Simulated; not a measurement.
**The substitutional impurity S_Si in Si (Fd-3m) at charge +2**

One charge state (+2) of a substitutional impurity in Si (Fd-3m), run in a cell of 128 host atoms with 1 Si taken out and 1 S put in.

Main program and level: unnamed code; plane-wave PAW DFT, PBEsol; relaxation and single points of a defect supercell at fixed charge in a uniform background.

## 1. The structure

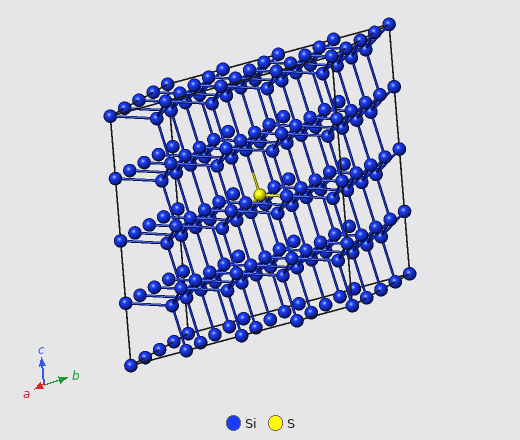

The starting structure, seen slightly off an axis (silicon blue, sulfur yellow). Bonds to atoms that aren't drawn are left out. Some periodic images of atoms are drawn too.

The cell holds 128 atoms: 127 Si and 1 S. Cell: a = 15.368 Å, b = 15.368 Å, c = 15.368 Å, α = 60.0°, β = 60.0°, γ = 60.0°. It derives from Si (space group Fd-3m). Nearest the centre at fractional (0.438, 0.438, 0.438): S43 at 0.00 Å, Si52 at 2.35 Å, Si44 at 2.35 Å, Si76 at 2.35 Å, Si46 at 2.35 Å, Si49 at 3.84 Å, Si37 at 3.84 Å, Si35 at 3.84 Å. The cell carries charge +2.

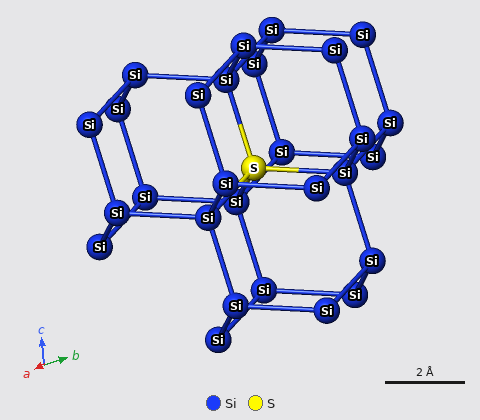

The atoms within 5 Å of the centre.

Known beforehand: the electronic dielectric constant, 13.28, and the static one, 13.28, computed on the host (DFPT, PBEsol).

The cell's shortest repeat is 15.4 Å.

## 2. Relaxation, PBEsol

Each atom starts 0.04 Å or so off its site in a random direction: a symmetric start keeps its symmetry, and would miss off-centre moves and Jahn–Teller distortions. Forces are taken at one point at (¼, ¼, ¼). The cell holds 2 electrons fewer than the neutral one, with a uniform background that keeps it neutral on the whole.

File qp2.relax/input.yaml:

```yaml
crystal:
  lattice:
    - [0.0, 2.71673857, 2.71673857]
    - [2.71673857, 0.0, 2.71673857]
    - [2.71673857, 2.71673857, 0.0]
  atoms:
    - { symbol: Si, position: [0.75, 0.75, 0.75] }
    - { symbol: Si, position: [0.5, 0.5, 0.5] }
  supercell: [4, 4, 4]
  defects: [{ substitution: { at: 42, symbol: S } }]
total_charge: 2
basis:
  ecutwfc: 420
  xc_grid: 2
hamiltonian:
  xc: pbesol
  pseudopotentials: { kind: paw, paw: { folder: soft_1 }, xc_functional: pbe }
kpoints:
  mp_grid: { grid: [1, 1, 1], shift: [0.25, 0.25, 0.25] }
scf:
  occupations: { method: fixed }
  max_iter: 80
output:
  forces: true
  charged_corrections:
    epsilon: 13.28
    static_epsilon: 13.28
    defect_position: [0.4375, 0.4375, 0.4375]
relax:
  f_tol: 0.015
  max_steps: 60
  random_displacement: { amplitude: 0.04, seed: 648 }
checkpoint:
  write: "../qp2.relax.run"
  compress: false
  write_wavefunctions: true
  write_every: 100000
```

Started as:

```
> dft run input.yaml --threads 32 --pin off --max-ram 84787MiB --backend cuda --events-out ev --progress --plain --runs-dir out --max-vram 78GiB
```

Numbers of over 12 decimals in the logs are rounded to 6 here.

The log of the run:

```text
[... repeated set-up lines and file paths are left out, and long positions are rounded to six places ...]
Engine: dft, aarch64-unknown-linux-gnu
Pseudopotentials: kind: paw
Pseudopotential: Si, paw, valence charge 4, recommended cutoff 420 eV (normal), soft_1/Si.paw
Pseudopotential: S, paw, valence charge 6, recommended cutoff 420 eV (normal), soft_1/S.paw
Functional definition: PBEsol
  exchange = pbesol_x
  correlation = pbesol_c
[...]
Crystal: 128 atoms, lattice volume = 2566.572 Å³
Basis set: ecut = 420 eV, 50237 PW (Γ), exchange–correlation on 216×216×216 points (8 copies of the dense FFT grid, shifted against one another)
Bands: 384, of which v1, the nominal top of the filled ones, is band 256 counted from 1 (255 counted from 0)
Symmetry: 1 space group operations
k-points: 1
Non-local potential: Si, projectors of the file, l = 0: 2, l = 1: 2, l = 2: 1
Non-local potential: S, projectors of the file, l = 0: 2, l = 1: 2, l = 2: 1
PAW form: soft (Blöchl's): semilocal exchange-correlation on the pseudo side does not see the compensation charge
PAW frozen core: Si, regenerated for the run's functional, and the local potential with it (the file was generated under x = pbe(κ = 0.804, μ = 0.219515), c = pbe(β = 0.066725))
PAW frozen core: S, regenerated for the run's functional, and the local potential with it (the file was generated under x = pbe(κ = 0.804, μ = 0.219515), c = pbe(β = 0.066725))
PAW one-centre angular grid: Si, 110 points (default); XC on 64 Gauss nodes
PAW one-centre angular grid: S, 110 points (default); XC on 64 Gauss nodes
Initial density: superposition of atomic densities (chi_scale 0.1, normalization cell, long waves kept (reshape's long-wave potential 0.23 eV rms))
Initial wavefunctions: pseudopotential atomic-orbital guess
[...]
Functional: x = pbesol(κ = 0.804, μ = 0.123457), c = pbesol(β = 0.046)
SCF iter   1: F=—  HF=-79839.681691 eV  |Δ(HF+E_count)|=         —  Δρ=4.81e-2  dr2=7.96e1  Hψ=1418
preconditioner: auto → Resta (q_TF=auto, 2.086 Å⁻¹)  ε∞=5.2  [insulator: Δε(μ)=0.984 eV  Ē_g=8.080 eV  n_scr=410 (ndim 8)  ℏωp=16.6 eV  f_vac=0.000  ε∞_Penn≈5.2]
SCF iter   2: F=—  HF=-79824.455982 eV  |Δ(HF+E_count)|=    1.52e1  Δρ=2.69e-2  dr2=1.98e1  Hψ=660
[...]
SCF iter  15: F=-79819.147917 eV  HF=-79819.147918 eV  |Δ(HF+E_count)|=   5.40e-7  Δρ=1.78e-6  dr2=4.65e-7  Hψ=1156
SCF 1 converged in 15 iterations: F = -79819.147917 eV  dr2 = 4.65e-7
  greatest PAW one-centre occupation: 0.848 electrons in one spin orbital (limit 2), on the S atom at site 42 (counted from 0), in its partial waves of l = 0
relax step   1: F+E_penalty+E_count = -79819.14791739 eV  Δ(F+E_penalty+E_count) = +0.000e0 eV  max|allowed force component| = 1.116e0 eV/Å  Δτ_max = 0.0000 Å  (15 SCF iters, dr2 threshold 5.63e-6 eV, accepted)
[... the SCF cycles and remarks between the steps are left out from here to the last step ...]
relax step   2: F+E_penalty+E_count = -79820.64869439 eV  Δ(F+E_penalty+E_count) = -1.501e0 eV  max|allowed force component| = 3.201e-1 eV/Å  Δτ_max = 0.0772 Å  (5 SCF iters, dr2 threshold 7.78e-5 eV, accepted)
relax step   3: F+E_penalty+E_count = -79820.74287142 eV  Δ(F+E_penalty+E_count) = -9.418e-2 eV  max|allowed force component| = 4.076e-2 eV/Å  Δτ_max = 0.0243 Å  (5 SCF iters, dr2 threshold 6.40e-6 eV, accepted)
relax step   4: F+E_penalty+E_count = -79820.74480467 eV  Δ(F+E_penalty+E_count) = -1.933e-3 eV  max|allowed force component| = 2.283e-2 eV/Å  Δτ_max = 0.0059 Å  (5 SCF iters, accepted)
[...]
SCF iter   1: F=—  HF=-79820.745969 eV  |Δ(HF+E_count)|=         —  Δρ=9.51e-5  dr2=1.75e-4  Hψ=733
[...]
SCF iter   2: F=—  HF=-79820.745938 eV  |Δ(HF+E_count)|=   3.10e-5  Δρ=5.30e-5  dr2=5.12e-5  Hψ=393
SCF iter   3: F=—  HF=-79820.745149 eV  |Δ(HF+E_count)|=   7.88e-4  Δρ=4.12e-6  dr2=6.57e-7  Hψ=496
SCF iter   4: F=-79820.745149 eV  HF=-79820.745149 eV  |Δ(HF+E_count)|=   7.37e-8  Δρ=1.24e-6  dr2=6.47e-8  Hψ=1358
SCF 5 converged in 4 iterations: F = -79820.745149 eV  dr2 = 6.47e-8
relax step   5: F+E_penalty+E_count = -79820.74514932 eV  Δ(F+E_penalty+E_count) = -3.447e-4 eV  max|allowed force component| = 1.113e-2 eV/Å  Δτ_max = 0.0035 Å  (4 SCF iters, accepted)
[...]
NSCF: frozen V_eff on 1 k-points
the band table was solved once a step of the walk had ended and its energy, with any forces and stress, was formed, with the checks that follow a solve (3210 applications of the Hamiltonian). They found nothing against the state; [...]
SCF converged after 4 iterations
Free energy (F): -79820.745149 eV
Harris-Foulkes:  -79820.745149 eV  (|F-HF|=2.14e-8)
Internal energy: -79820.745149 eV  (E = F + TS)
E sigma→0 (E₀):  -79820.745149 eV
Fermi energy:    6.076563 eV
--- Per-component energies (eV) ---
  E_band       = 543.404293
  E_kinetic    = 5237.958460
  E_local      = -3266.754902  (includes V_loc(G=0)·N_el)
  E_nonlocal   = 2936.502002
  E_hartree    = 984.824896
  E_xc         = -7161.761682
  E_vxc        = -6118.737468  (∫ρ·V_xc dr)
  E_paw        = -63809.116602  (= ΣΔE_a)
  E_vpaw       = -215.219086  (= ΣTr[D̂ρ^β])
  E_aug_tail   = 0.004745  (compensation charges beyond the density's cutoff)
  E_ewald      = -14746.472223
  E_core_change = 4.070158  (= ΣΔE_core)
  E_smearing   = -0.000000  (= −TS)
  E_closure    = 0.000000  (closes the sum)
  E_deformation_potential = 25.056640  (in the stress; not in F)
  Σ components = -79820.745149   (vs F -79820.745149, Δ=0.00e0)
--- Forces (eV/Å), atoms counted from 1 ---
  atom   1  Si    -0.00187540    -0.00029699     0.00135712
  atom   2  Si     0.00009482     0.00173661    -0.00082993
  [... 4 atoms left out ...]
  [... 122 more lines of this table ...]
  max |Σ_I F_I| component: 5.54e-5 eV/Å
--- Charged-cell corrections in eV (Makov–Payne, q = +2.000 e, ε = 13.280) ---
  F (periodic)     = -79820.745149  (uncorrected; the corrections below are reported, never added to it)
  E_corr1          = +0.457480  (monopole, q²α_M/2εL)
  F Makov-Payne    = -79820.287669  (F + E_corr1; no measured alignment; for a localised charge, not one spread in a band: unchecked)
  no potential alignment in this run, which stands beside a crystal: run the host's input off dft write-host-input, and read the two finished runs by dft place-levels (neither reads a slab, a wire or a sheet, whose cell leaves a vacuum)
--- Band table (eV) ---
  k-point 0: bands = ["-8.9036", "-5.6922", "-5.3084", "-5.0883", "-5.0879", "-4.9961", "-4.9281", "-4.9280", "-4.8918", "-4.8086", [... rest cut ...]
--- Relaxed structure (5 steps of the walk, 5 accepted, 0 SCFs on fresh bases) ---
  F+E_penalty+E_count = -79820.74514932 eV   max|allowed force component| = 1.113e-2 eV/Å
  atoms:
    - { symbol: Si, position: [0.187271, 0.187378, 0.187559] }
    - { symbol: Si, position: [0.124807, 0.124929, 0.125025] }
    [... 4 atoms left out ...]
  [... 122 more lines of this table ...]
```

The job ended after 7.4 s (1 × NVIDIA GB200 with 32 threads of Arm Neoverse V2, shared host; peak memory 1.8 GiB).

The steps of the relaxation:

```
step  energy less that of the first step (eV)  largest force component (eV/Å)
   1                                   0.0000                          1.1157
   2                                  -1.5008                          0.3201
   3                                  -1.5950                          0.0408
   4                                  -1.5969                          0.0228
   5                                  -1.5972                          0.0111
```

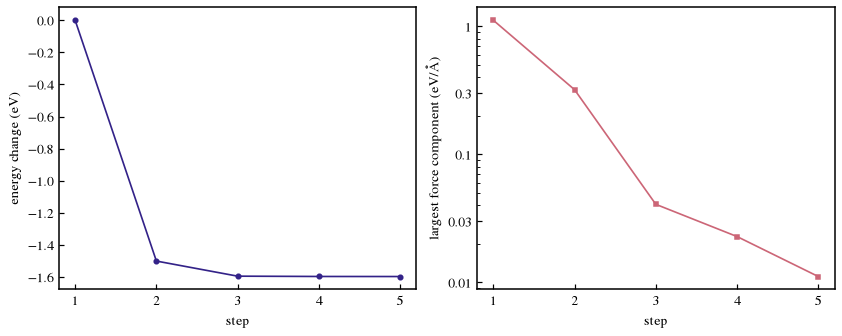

Energy and largest force along the relaxation.

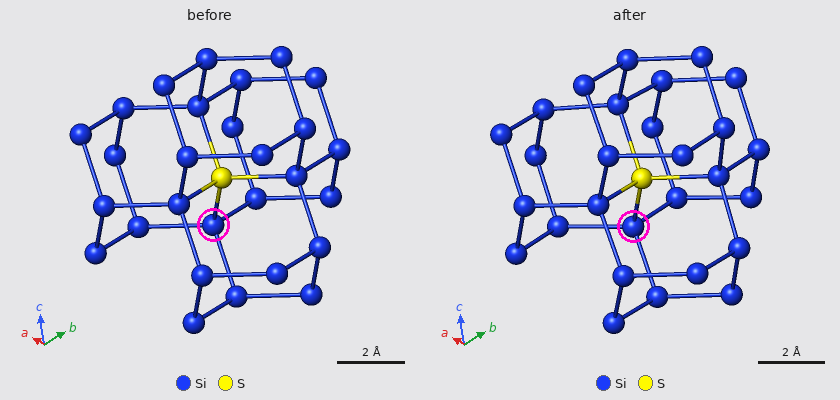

Before and after: the atoms that start within 5 Å of the centre. Si44, which moves most, is ringed if it is among them.

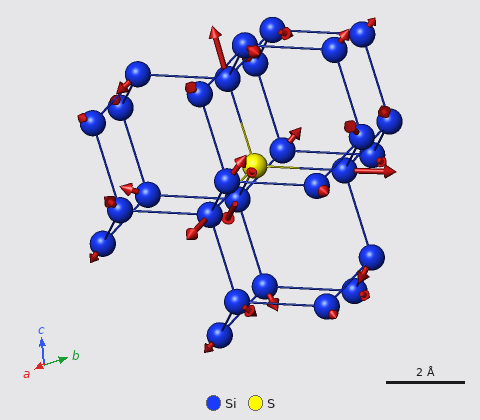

Displacements in the relaxation from the typed sites near the centre, exaggerated, the mean shift taken out; the longest in the cell stands for 0.09 Å.

The atoms that moved most (Å, from the sites as typed, ahead of the random displacement, the mean shift of all atoms taken out):

```
atom      dx      dy      dz  length
Si44  -0.051  -0.050  -0.049   0.086
Si46   0.047   0.048  -0.038   0.077
Si52   0.045  -0.037   0.046   0.075
Si76  -0.035   0.042   0.043   0.069
Si45   0.009   0.010   0.044   0.046
Si51   0.009   0.044   0.009   0.046
Si75   0.043   0.008   0.008   0.045
Si41  -0.010  -0.010   0.034   0.036
```

The largest force component ends at 0.0111 eV/Å, within the tolerance of 0.015 eV/Å. The energy fell by 1.60 eV, counted from the randomly displaced start.

Neighbours of S43 at the end:

```
atom  distance (Å)
Si44         2.417
Si76         2.428
Si52         2.434
Si46         2.438
Si11         3.838
Si41         3.838
Si35         3.838
Si73         3.846
Si67         3.846
Si49         3.848
Si19         3.848
Si37         3.849
Si13         3.849
Si75         3.871
Si51         3.873
Si45         3.874
```

## 3. Single point

The energy is taken again at the zone centre alone, on the same structure.

The sampling is now the zone centre alone.

File qp2.kg/input.yaml:

```yaml
crystal:
  checkpoint: "../qp2.relax.run"
  host: checkpoint
total_charge: 2
basis:
  ecutwfc: 420
  xc_grid: 2
hamiltonian:
  xc: pbesol
  pseudopotentials: { kind: paw, paw: { folder: soft_1 }, xc_functional: pbe }
kpoints:
  mp_grid: { grid: [1, 1, 1] }
scf:
  occupations: { method: fixed }
  max_iter: 80
output:
  forces: true
  charged_corrections:
    epsilon: 13.28
    static_epsilon: 13.28
    defect_position: [0.4375, 0.4375, 0.4375]
  eigenvalues: true
checkpoint:
  read: "../qp2.relax.run"
  write: "../qp2.kg.run"
  compress: false
  write_wavefunctions: false
  write_every: 100000
```

The log of the run:

```text
[... repeated set-up lines and file paths are left out, and long positions are rounded to six places ...]
crystal.checkpoint: the structure is that of <dir>, a `relax` run, at its step 5: its result, under pbesol at a charge of 2 e; 128 atoms read, 0 with a starting moment; crystal.structure_sha256 for this input is
[... 7 set-up lines as in the run before ...]
device memory: the entry about to start is reckoned to put 5.7 GiB on a device that reports 173.5 GiB free (of which the cap on the GPU budget leaves the run 78.0 GiB)
GPU FFT provider: cuFFT
GPU libraries: cuBLAS 13.8.1, cuFFT 12.4.0, cuSOLVER 12.3.2
GPU matrix products: emulated (plane waves: as basis.precision tells), large ones in fixed point in workspaces of 1.00 GiB
Crystal: 128 atoms, lattice volume = 2566.572 Å³
Basis set: ecut = 420 eV, 50237 PW (Γ), exchange–correlation on 216×216×216 points (8 copies of the dense FFT grid, shifted against one another)
Bands: 384, of which v1, the nominal top of the filled ones, is band 256 counted from 1 (255 counted from 0)
[... 1 set-up line as in the run before ...]
Space group: P1 (ITA 1), of the structure as read, at distance tolerance 1.4e-4 Å
k-points: 1
[... 7 set-up lines as in the run before ...]
Initial density: read from a saved state, or passed on in memory by an earlier SCF of this step, an earlier step, the calling program or the single point that the run made first
Initial wavefunctions: pseudopotential atomic-orbital guess — the wavefunctions supplied were not used: wavefunction packing (Γ-real/complex/spinor) differs
GPU buffer pool allocated for 1259712 grid points (all kernels)
GPU transforms: local potential and band sums: pruned to the plane-wave sphere, on 108×108×108
[... 1 set-up line as in the run before ...]
iter 1 solved again at ethr=3.68e-4 eV; its pass at ethr=3.10e-3 eV (dr2=1.88e0 eV) is discarded
SCF iter   1: F=—  HF=-79814.290054 eV  |Δ(HF+E_count)|=         —  Δρ=2.98e-3  dr2=1.91e0  Hψ=2159
preconditioner: auto → Resta (q_TF=auto, 2.086 Å⁻¹)  ε∞=5.3  [insulator: Δε(μ)=0.023 eV  Ē_g=7.983 eV  n_scr=410 (ndim 8)  ℏωp=16.6 eV  f_vac=0.000  ε∞_Penn≈5.3]
SCF iter   2: F=—  HF=-79814.380206 eV  |Δ(HF+E_count)|=   9.02e-2  Δρ=2.57e-3  dr2=1.24e0  Hψ=426
SCF iter   3: F=—  HF=-79814.242777 eV  |Δ(HF+E_count)|=   1.37e-1  Δρ=1.76e-3  dr2=4.31e-1  Hψ=449
SCF iter   4: F=—  HF=-79814.231166 eV  |Δ(HF+E_count)|=   1.16e-2  Δρ=2.54e-3  dr2=1.57e0  Hψ=416  recentre
SCF iter   5: F=—  HF=-79814.194319 eV  |Δ(HF+E_count)|=   3.68e-2  Δρ=8.89e-4  dr2=1.48e-1  Hψ=270
SCF iter   6: F=—  HF=-79814.187762 eV  |Δ(HF+E_count)|=   6.56e-3  Δρ=4.36e-4  dr2=3.64e-2  Hψ=444
SCF iter   7: F=—  HF=-79814.185338 eV  |Δ(HF+E_count)|=   2.42e-3  Δρ=1.86e-3  dr2=7.48e-1  Hψ=406  recentre
SCF iter   8: F=—  HF=-79814.197652 eV  |Δ(HF+E_count)|=   1.23e-2  Δρ=9.55e-4  dr2=1.66e-1  Hψ=413
SCF iter   9: F=—  HF=-79814.183361 eV  |Δ(HF+E_count)|=   1.43e-2  Δρ=6.61e-4  dr2=9.28e-2  Hψ=278
[...]
iteration 51: the SCF's residuals had fallen too slowly under its mixing. It goes on by minimising its free energy, and can end on another state than longer mixing would; [...]
[...]
SCF iter  71: F=—  HF=-79814.189444 eV  |Δ(HF+E_count)|=   5.51e-3  Δρ=6.67e-4  dr2=9.21e-2  Hψ=918
SCF iter  72: F=—  HF=-79814.185128 eV  |Δ(HF+E_count)|=   4.32e-3  Δρ=4.69e-4  dr2=3.05e-2  Hψ=813
SCF iter  73: F=—  HF=-79814.185889 eV  |Δ(HF+E_count)|=   7.61e-4  Δρ=6.51e-4  dr2=7.72e-2  Hψ=841  recentre
SCF iter  74: F=—  HF=-79814.184863 eV  |Δ(HF+E_count)|=   1.03e-3  Δρ=2.32e-4  dr2=9.79e-3  Hψ=662
SCF iter  75: F=—  HF=-79814.187617 eV  |Δ(HF+E_count)|=   2.75e-3  Δρ=2.14e-3  dr2=1.01e0  Hψ=554  recentre
SCF iter  76: F=—  HF=-79814.185790 eV  |Δ(HF+E_count)|=   1.83e-3  Δρ=1.80e-3  dr2=7.11e-1  Hψ=519
SCF iter  77: F=—  HF=-79814.187209 eV  |Δ(HF+E_count)|=   1.42e-3  Δρ=7.45e-4  dr2=9.49e-2  Hψ=720
SCF iter  78: F=—  HF=-79814.187630 eV  |Δ(HF+E_count)|=   4.21e-4  Δρ=7.26e-4  dr2=9.50e-2  Hψ=1850
SCF iter  79: F=—  HF=-79814.187589 eV  |Δ(HF+E_count)|=   4.08e-5  Δρ=6.36e-4  dr2=8.34e-2  Hψ=1755
SCF iter  80: F=—  HF=-79814.187134 eV  |Δ(HF+E_count)|=   4.55e-4  Δρ=5.64e-4  dr2=6.91e-2  Hψ=1413
Error: did not converge after 80 iterations: dr2 = 6.91e-2 (threshold 1.00e-7), under the density mixer `msr1`, which `scf.mixing.algorithm: auto` chose by the deck's other keys (type `scf.mixing.algorithm: msr1` to keep it); [...]
```

Wall time 9.7 s (1 × NVIDIA GB200 with 32 threads); peak memory 1.4 GiB.

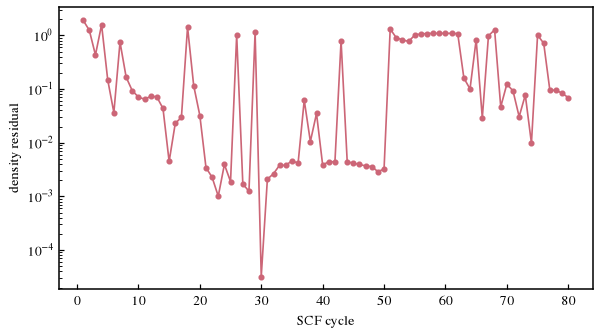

Residual by cycle in this run.

The run stopped without converging, so none of its numbers is a property of the system.

After 80 cycles the residual stands at 0.069, against 0.0044 at cycle 41 and a least value of 3.2e-5. The cap of 80 cycles in the input ended the loop.

The program's message: “Error: did not converge after 80 iterations: dr2 = 6.91e-2 (threshold 1.00e-7), under the density mixer `msr1`, which `scf.mixing.algorithm: auto` chose by the deck's other keys (type `scf.mixing.algo …”

## 4. A series in k-points

qp2.kg_smeared/input.yaml, as its differences from qp2.kg/input.yaml of step 3:

```diff
@@ -13,3 +13,3 @@
 scf:
-  occupations: { method: fixed }
+  occupations: { method: fermi_dirac, width: 0.01 }
   max_iter: 80
@@ -24,3 +24,3 @@
   read: "../qp2.relax.run"
-  write: "../qp2.kg.run"
+  write: "../qp2.kg_smeared.run"
   compress: false
```

Single points on the same structure, on 1 × NVIDIA GB200 with 32 threads of Arm Neoverse V2, shared host:

```
                     setting  threads  energy less the last (eV)  largest force (eV/Å)  SCF cycles   time  peak memory (GiB)
         1x1x1 Gamma-centred       32                    12.4887                 0.124           9  2.3 s                1.4
1x1x1 shifted 0.25 0.25 0.25       32                     5.9485                 0.011           2  2.1 s                1.8
         2x2x2 Gamma-centred       32                     0.2734                 0.069          11  3.9 s                1.7
   2x2x2 shifted 0.5 0.5 0.5       32                    -0.0007                 0.079           7  3.6 s                1.7
         3x3x3 Gamma-centred       32                     0.0107                 0.081           7   10 s                1.9
   4x4x4 shifted 0.5 0.5 0.5       32                     0.0000                 0.083           7   16 s                2.0
```

## 5. What came out

```json
{"charge": "+2", "total moment": "none, the run has no spin polarisation", "energy gained in the first finished relaxation of this state as set up": "1.60 eV, from the randomly displaced start", "largest displacement from the ideal sites": "0.09 Å", "neighbours of S43": "Si 2.42, Si 2.43, Si 2.43, Si 2.44, Si 3.84, Si 3.84, Si 3.84, Si 3.85, Si 3.85, Si 3.85, Si 3.85, Si 3.85, Si 3.85, Si 3.87 Å", "move of S43 off its site": "0.02 Å"}
```

At charge +2 the cell relaxes by 1.60 eV from its start (a figure that depends in part on that start) in its first finished relaxation; after the last one (PBEsol) atoms stand up to 0.09 Å from the ideal sites. The energy fell by 1.597 eV from the randomly displaced start; against the sites as typed, Si44 ends farthest off, by 0.09 Å, once the mean shift is taken out. The character of the states at the filling edge was not obtained, because no run with that analysis finished for this charge. Keep in mind: one k-point off the zone centre stands for the whole zone; PBEsol makes the gap too small and tends to spread out bound carriers.

[Logs are printed without paths, hosts, clocks, repeated set-up lines and the standing remarks that a program may print on its own settings, such as how far it seeks lower states.]

[Hosts, paths, dates, database ids (printed as entryN), source tags and the programs' standing remarks are cut or masked in the printed files.]

[A defect's name tells the site on which it was built; relaxed atoms can leave that site.]

[For some hosts the program warned that the k-mesh of the response run may be too coarse for force constants and the static dielectric constant; such warnings are not shown here.]
